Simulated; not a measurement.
# SiC (Moissanite): properties at the relaxed cell

This session takes SiC (Moissanite) and sets out to see whether it has a gap, which orbitals make up the states near it and how charge is shared, locate the band edges and the effective masses and compare with the cell as listed.

Program: an electronic-structure code. Level of theory: DFT PBE, scalar-relativistic, plane waves, PAW. These are calculated values, not measurements.

2 further runs of the same task are left out: 2 set aside as unsound or not needed.

### 1 The starting structure

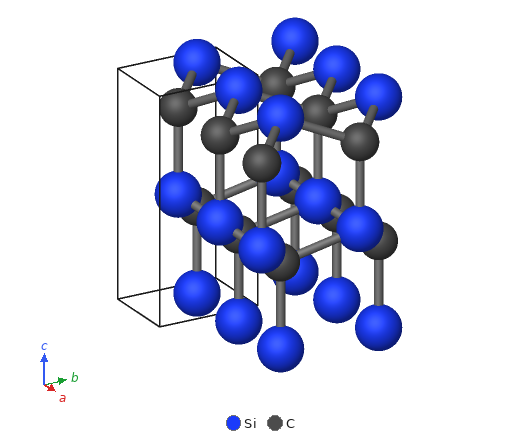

Start, viewed slightly off an axis; silicon blue, carbon dark grey. 3×2×1 cells are drawn.

Structure file:

```cif
data_structure
_symmetry_space_group_name_H-M 'P 1'
_symmetry_Int_Tables_number 1
_cell_length_a 3.0920
_cell_length_b 3.0920
_cell_length_c 5.0738
_cell_angle_alpha 90.000
_cell_angle_beta 90.000
_cell_angle_gamma 120.000
_cell_volume 42.01
loop_
_atom_site_label
_atom_site_type_symbol
_atom_site_fract_x
_atom_site_fract_y
_atom_site_fract_z
_atom_site_occupancy
Si1 Si 0.33333 0.66667 0.00456 1
Si2 Si 0.66667 0.33333 0.50456 1
C1 C 0.33333 0.66667 0.38044 1
C2 C 0.66667 0.33333 0.88044 1
```

This cell was relaxed beforehand with the same method: volume 10.50 Å³/atom, gap on the mesh 2.31 eV.

### 2 Static run: bands, density of states and charges

input.yaml

```yaml
crystal:
  lattice:
    - [3.0919867207, 0.0, 0.0]
    - [-1.5459933604, 2.6777390482, 0.0]
    - [0.0, 0.0, 5.0737647974]
  atoms:
    - { symbol: Si, position: [0.3333333333, 0.6666666667, 0.0045636683] }
    - { symbol: Si, position: [0.6666666667, 0.3333333333, 0.5045636683] }
    - { symbol: C, position: [0.3333333333, 0.6666666667, 0.3804363317] }
    - { symbol: C, position: [0.6666666667, 0.3333333333, 0.8804363317] }
basis:
  ecutwfc: 420
kpoints:
  mp_grid: { grid: [12, 12, 6] }
  band_path:
    path:
      - [[0.0, 0.0, 0.0], [0.5, 0.0, 0.0], [0.33333333, 0.33333333, 0.0], [0.0, 0.0, 0.0], [0.0, 0.0, 0.5], [0.5, 0.0, 0.5], [0.33333333, 0.33333333, 0.5], [0.0, 0.0, 0.5]]
      - [[0.5, 0.0, 0.5], [0.5, 0.0, 0.0]]
      - [[0.33333333, 0.33333333, 0.5], [0.33333333, 0.33333333, 0.0]]
    npoints: 14
hamiltonian:
  xc: pbe
scf:
  occupations: { method: gaussian, width: 0.02 }
  n_extra_bands: 10
output:
  forces: true
  stress: true
  eigenvalues: true
  populations: true
  dos: { projected: true, de: 0.02, nscf_kmesh: { grid: [18, 18, 9] } }
  bader: true
  write_density: true
  write_potential: true
  elf: true
  volumetric_format: npy
```

Command:

```console
dft run input.yaml --threads 1 --pin off --max-ram 2560MiB --backend cpu --events-out ev --progress --plain --runs-dir out
```

Log:

```text
Warning: RAYON_NUM_THREADS=1 ignored (pool sized by the plan → 1); use --threads N
scf.n_extra_bands = 10 over 8 filled bands (N_el = 16.0): the run solves 18 bands
Engine: dft, aarch64-unknown-linux-gnu
Pseudopotentials: kind: paw
Pseudopotential: Si, paw, valence charge 4, recommended cutoff 420 eV (normal), Si.paw
Pseudopotential: C, paw, valence charge 4, recommended cutoff 420 eV (normal), C.paw
Functional definition: PBE
  parameter kappa = 0.804
  parameter beta = 0.06672455060314922
  exchange = pbe_x(kappa = kappa, mu = beta*pi^2/3)
  correlation = pbe_c(beta = beta)
Crystal: 4 atoms, lattice volume = 42.008 Å³
Basis set: ecut = 420 eV, 809 PW (Γ), exchange–correlation on 48×48×72 points (8 copies of the dense FFT grid, shifted against one another)
Bands: 18, of which v1, the nominal top of the filled ones, is band 8 counted from 1 (7 counted from 0)
Symmetry: 12 space group operations
Space group: P63mc (ITA 186), of the structure as read, at distance tolerance 3.5e-5 Å
k-points: 76 of 864 (time reversal used)
Non-local potential: Si, projectors of the file, l = 0: 2, l = 1: 2, l = 2: 2
Non-local potential: C, projectors of the file, l = 0: 2, l = 1: 2, l = 2: 1
PAW form: soft (Blöchl's): semilocal exchange-correlation on the pseudo side does not see the compensation charge
PAW one-centre angular grid: Si, 110 points (default); XC on 64 Gauss nodes
PAW one-centre angular grid: C, 110 points (default); XC on 64 Gauss nodes
Initial density: superposition of atomic densities (neutral atoms: chi_scale 0, normalization atom), corrected by the library's trained network
Initial wavefunctions: pseudopotential atomic-orbital guess
Functional: x = pbe(κ = 0.804, μ = 0.2195149727645171), c = pbe(β = 0.06672455060314922)
SCF iter   1: F=—  HF=-1774.309326 eV  |F-HF|=—  |Δ(HF+E_count)|=         —  Δρ=2.69e-3  dr2=3.29e-3  ethr=1.77e-3  ⟨swp⟩=5.6  Hψ=8105  notcnv=0  defer=8
preconditioner: auto → none  [insulator: Δε(μ)=2.281 eV  Ē_g=14.934 eV  σ=0.020 eV  W_gap=1.00  n_scr=2 (ndim 8)  ℏωp=22.9 eV  f_vac=0.000  D(μ)=0.00/eV (n_scr^D=0)  ε∞_Penn≈3.4]
SCF iter   2: F=—  HF=-1774.309090 eV  |F-HF|=—  |Δ(HF+E_count)|=   2.36e-4  Δρ=9.05e-4  dr2=3.17e-4  ethr=2.06e-5  ⟨swp⟩=2.0  Hψ=2347  notcnv=0  defer=228
SCF iter   3: F=—  HF=-1774.309133 eV  |F-HF|=—  |Δ(HF+E_count)|=   4.35e-5  Δρ=1.75e-4  dr2=8.47e-6  ethr=1.98e-6  ⟨swp⟩=2.4  Hψ=1708  notcnv=0  defer=228
SCF iter   4: F=—  HF=-1774.309079 eV  |F-HF|=—  |Δ(HF+E_count)|=   5.40e-5  Δρ=1.97e-5  dr2=7.76e-8  ethr=5.29e-8  ⟨swp⟩=2.2  Hψ=1703  notcnv=0  defer=228
iter 5 did not close the SCF: its close was put off for the readings that it lacked (scf_convergence_deferred on its scf_iter line)
SCF iter   5: F=-1774.309080 eV  HF=-1774.309080 eV  |F-HF|=5.36e-10  |Δ(HF+E_count)|=   9.75e-8  Δρ=3.09e-6  dr2=3.06e-9  ethr=4.85e-10  ⟨swp⟩=2.1  Hψ=1665  notcnv=0  defer=228
SCF iter   6: F=-1774.309080 eV  HF=-1774.309080 eV  |F-HF|=2.23e-11  |Δ(HF+E_count)|=   1.65e-9  Δρ=9.39e-7  dr2=3.13e-10  ethr=1.91e-11  ⟨swp⟩=8.4  Hψ=7989  notcnv=0
SCF 1 converged in 6 iterations: F = -1774.309080 eV  dr2 = 3.13e-10
NSCF: frozen V_eff on 129 k-points
NSCF: frozen V_eff on 185 k-points
SCF converged after 6 iterations
Free energy (F): -1774.309080 eV
Harris-Foulkes:  -1774.309080 eV  (|F-HF|=2.23e-11)
Internal energy: -1774.309080 eV  (E = F + TS)
E sigma→0 (E₀):  -1774.309080 eV
Fermi energy:    10.589895 eV
--- Per-component energies (eV) ---
  E_band       = 55.088707
  E_kinetic    = 269.973600
  E_local      = -212.413772  (includes V_loc(G=0)·N_el)
  E_nonlocal   = 103.279665
  E_hartree    = 65.331659
  E_xc         = -210.546707
  E_vxc        = -218.143898  (∫ρ·V_xc dr)
  E_paw        = -1224.024230  (= ΣΔE_a)
  E_vpaw       = -18.270074  (= ΣTr[D̂ρ^β])
  E_aug_tail   = 0.000025  (compensation charges beyond the density's cutoff)
  E_ewald      = -565.909319
  E_smearing   = -0.000000  (= −TS)
  E_closure    = 0.000000  (closes the sum)
  Σ components = -1774.309080   (vs F -1774.309080, Δ=0.00e0)
--- Forces (eV/Å), atoms counted from 1 ---
  atom   1  Si    -0.00000000    -0.00000000     0.00212425
  atom   2  Si     0.00000000     0.00000000     0.00212425
  atom   3  C      0.00000000    -0.00000000    -0.00212743
  atom   4  C     -0.00000000     0.00000000    -0.00212743
  max |Σ_I F_I| component: 6.36e-6 eV/Å
--- Stress (GPa, compression-positive) ---
        0.000812      -0.000000      -0.000000
        0.000000       0.000812      -0.000000
       -0.000000      -0.000000       0.046598
  P = ⅓ Tr σ = 0.0161 GPa (0.161 kbar)
--- Band table (eV; the first three rows and the last of 76) ---
  k-point 0: bands = ["-6.0093", "-2.4991", "0.8285", "8.1269", "8.1269", "9.3289", "9.4356", "9.4356", "14.1039", "15.4681", "16.0136", "16.0136", "17.0521", "18.2830", "18.2830", "20.6411", "20.7755", "20.7755"]
  k-point 1: bands = ["-5.8752", "-3.0293", "1.5769", "8.2020", "8.2020", "8.5935", "9.3332", "9.3332", "14.2294", "16.0131", "16.0624", "16.0624", "16.7146", "17.9763", "17.9763", "20.3143", "21.2164", "21.2164"]
  k-point 2: bands = ["-5.4769", "-3.9710", "3.1590", "6.9445", "8.4153", "8.4153", "9.0658", "9.0658", "14.6004", "15.9423", "16.2699", "16.2699", "17.1941", "17.3291", "17.3291", "19.4900", "22.4209", "22.4209"]
  k-point 75: bands = ["-1.2896", "-1.2896", "1.7349", "1.7349", "3.8773", "3.8773", "7.7118", "7.7118", "14.4325", "14.4325", "15.4295", "15.4295", "19.6299", "19.6299", "21.0087", "21.0087", "21.9143", "21.9143"]
--- Löwdin populations: 4 sites ---
  site symbol       q [e]
     0     Si      2.9358
     1     Si      2.9358
     2      C      4.9859
     3      C      4.9859
  spilling = 0.009791 (of n_electrons = 16.000000)
--- Bader charges: 4 sites ---
  site symbol  charge [e]  shift [e]
     0     Si      2.7616     0.0153
     1     Si      2.7616     0.0153
     2      C     -2.7616     0.0153
     3      C     -2.7616     0.0153
  estimated error of the sums over rays = 5.7e-4 e
```

It took 48 s on 1 thread of Arm Neoverse V2, shared host; peak memory 0.34 GiB.

By site:

```
atom  Löwdin electrons  Bader charge (e)  Bader volume (Å³)
 Si1              2.94             +2.76                4.7
 Si2              2.94             +2.76                4.7
  C3              4.99             -2.76               16.3
  C4              4.99             -2.76               16.3
```

The Löwdin counts miss 0.16 of the 16 electrons, which the atomic orbitals do not span, so they are no charges.

bands.tsv at the labelled points (eV, zero at the valence-band top; the bands nearest the gap):

| point | band 5 | band 6 | band 7 | band 8 | band 9 | band 10 | band 11 | band 12 |
| --- | --- | --- | --- | --- | --- | --- | --- | --- |
| Γ | -1.31 | -0.11 | 0.00 | 0.00 | 4.67 | 6.03 | 6.58 | 6.58 |
| M | -5.37 | -3.29 | -3.24 | -1.19 | 2.75 | 4.21 | 6.76 | 7.07 |
| K | -6.25 | -3.99 | -3.99 | -3.78 | 2.31 | 8.11 | 8.77 | 8.77 |
| Γ | -1.31 | -0.11 | 0.00 | 0.00 | 4.67 | 6.03 | 6.58 | 6.58 |
| A | -0.71 | -0.71 | -0.71 | -0.71 | 5.76 | 5.76 | 7.27 | 7.27 |
| L | -2.42 | -2.42 | -2.31 | -2.31 | 3.25 | 3.25 | 5.19 | 5.19 |
| H | -5.56 | -5.56 | -1.72 | -1.72 | 5.00 | 5.00 | 5.99 | 5.99 |
| A | -0.71 | -0.71 | -0.71 | -0.71 | 5.76 | 5.76 | 7.27 | 7.27 |
| L | -2.42 | -2.42 | -2.31 | -2.31 | 3.25 | 3.25 | 5.19 | 5.19 |
| M | -5.37 | -3.29 | -3.24 | -1.19 | 2.75 | 4.21 | 6.76 | 7.07 |
| H | -5.56 | -5.56 | -1.72 | -1.72 | 5.00 | 5.00 | 5.99 | 5.99 |
| K | -6.25 | -3.99 | -3.99 | -3.78 | 2.31 | 8.11 | 8.77 | 8.77 |

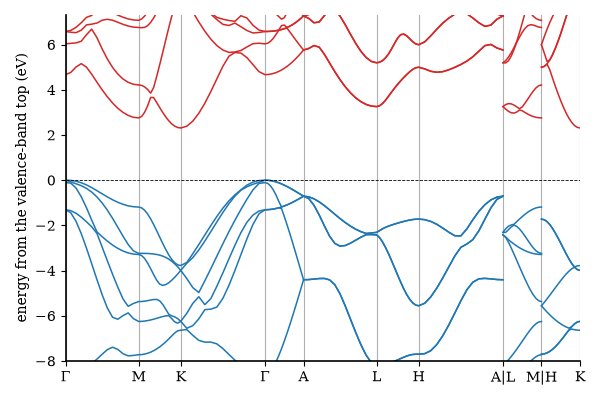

Bands along the path; filled bands blue, empty bands red. Deeper bands lie below the window drawn.

States per cell in windows of 1 eV, from dos.tsv and pdos.tsv (zero at the valence-band top):

```csv
from,to,total,Si 3s,Si 3p,C 2s,C 2p
-8,-7,1.49,0.43,0.23,0.08,0.74
-7,-6,0.98,0.18,0.20,0.12,0.48
-6,-5,1.22,0.12,0.35,0.10,0.63
-5,-4,1.33,0.09,0.39,0.08,0.75
-4,-3,1.74,0.08,0.51,0.07,1.06
-3,-2,2.16,0.06,0.58,0.05,1.44
-2,-1,2.22,0.03,0.49,0.02,1.65
-1,0,0.66,0.00,0.08,0.00,0.55
0,1,0.00,0.00,0.00,0.00,0.00
1,2,0.00,0.00,0.00,0.00,0.00
2,3,0.07,0.00,0.03,0.00,0.01
3,4,1.09,0.10,0.47,0.17,0.15
4,5,1.40,0.13,0.61,0.20,0.20
5,6,1.35,0.18,0.54,0.14,0.22
6,7,2.10,0.32,0.78,0.19,0.34
7,8,2.19,0.25,0.93,0.18,0.36
```

Below -8 eV lie 4 or so more states.

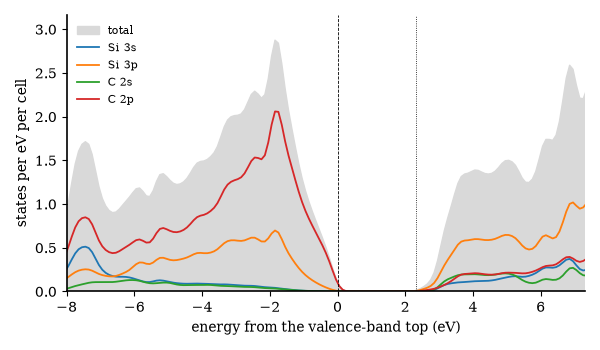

Total and projected density of states, smoothed over about 0.40 eV. The dotted line marks the lowest empty level found on the path.

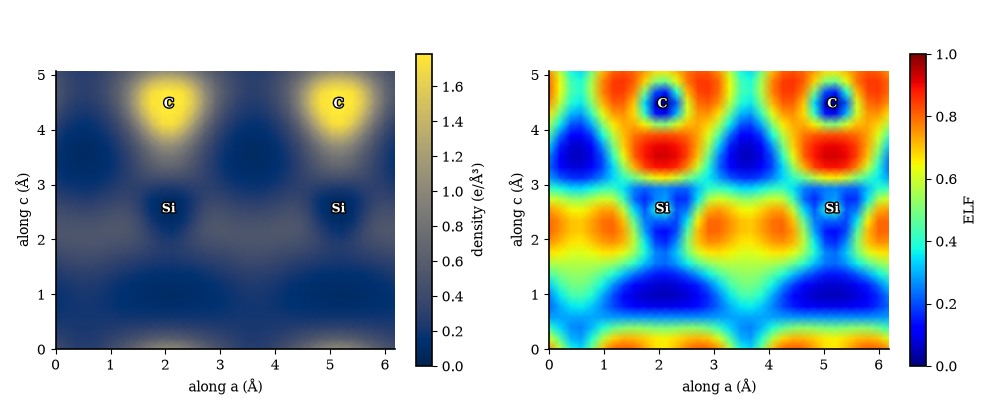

Density (left) and ELF (right) in a lattice plane of the grid's cell (edges 3.09 and 5.07 Å, at 0.333 of the third edge), which holds Si and C. Only atoms in the plane are labelled. Both are smooth fields of the valence electrons: close to the nuclei they are not physical.

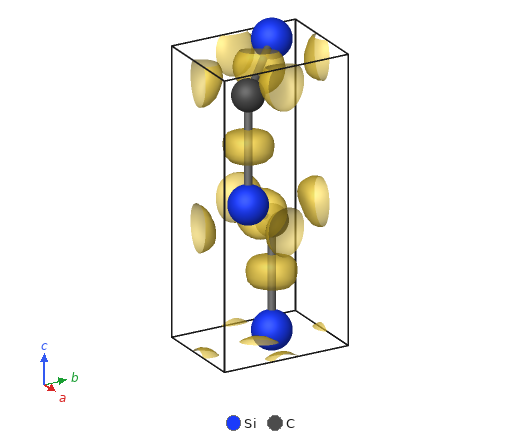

Surface of ELF = 0.85, drawn in one cell.

Maxima of ELF outside the ion cores: 0.93 on the Si–C line, 1.0 Å from Si.

(Continued in part 2 of 2.)
